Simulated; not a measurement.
# How the valence spectrum of HgIBr changes with photon energy

HgIBr, orthorhombic, space group Cmc2₁ (No. 36), a = 5.036 Å, b = 7.126 Å and c = 13.226 Å. Computed with LDA (a plane-wave cutoff of 420 eV and 8 × 8 × 2 k-points); the density of states was taken on 10 × 10 × 4 k-points. Each shell's density of states is weighted with its atomic cross section and its angular factor (unpolarised light, analyser at 60°) and broadened (Gaussian of 0.1 eV, Lorentzian of 0.2 eV growing by 0.05 eV per eV of depth).

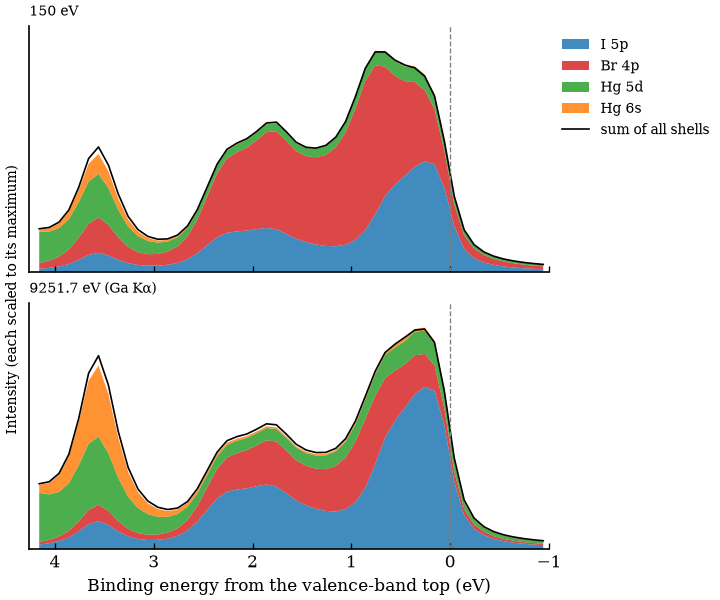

At 150 eV the plotted intensity is a mix of Br 4p (52 %), I 5p (31 %) and Hg 5d (13 %). At 9251.7 eV the plotted intensity is a mix of I 5p (45 %), Br 4p (23 %) and Hg 5d (21 %). The share of I 5p grows the most on going to the higher photon energy. Between 150 and 9251.7 eV the cross section per electron falls by a factor of 4000 for Br 4p and of 1300 for I 5p. Other strong lines lie outside the plot: Hg 5d at 5.4 eV, I 5s at 11.5 eV and Br 4s at 13.7 eV. Measured levels of such inner shells lie deeper. Spin–orbit coupling, left out here, splits the Hg 5d line. With the lifetime broadening chosen here, their tails reach into the plot and count in the shares.

The levels are Kohn–Sham ones, so measured peaks can lie elsewhere, and satellites and background are missing. Spin–orbit coupling is left out; it splits the Hg 5d level in two, over 1 eV apart. The run says nothing on whether this crystal structure is the stable one.

Run time: 21 s on 8 threads of Arm Neoverse V2, shared host (SCF, fields at the nuclei and DOS, LDA, HgIBr, 6 atoms, k-mesh 8×8×2, cutoff 420 eV, dense mesh 10×10×4).
